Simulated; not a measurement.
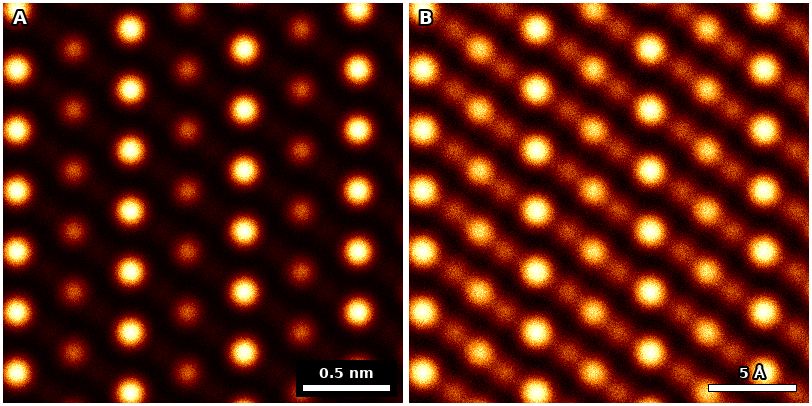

Two simulated images of the same area of CdPbS$_{2}$ (R-3m, No. 166) along [100], with a probe of 1.30 Å. One is incoherent Z contrast (Z^1.7 per atom), the other the projected potential of neutral atoms blurred by the probe (iDPC-like, thin sample). Brightness is counted from the darkest point of the image. Shot noise was added. Atomic positions: the input geometry of a calculation.

Question: Which panel is which, and how can one tell?

Answer: A is the Z-contrast image and B the potential image. The columns of 1 S per repeat reach about 6 % of the brightest peak (1 Pb) in A but about 36 % in B, mainly since the potential grows much more slowly with atomic number. The S columns show clearly in B alone.

The PBEsol single point behind this (16 atoms in its input) took 9.6 s of wall time on 4 threads (processor not recorded). The program was a development build.
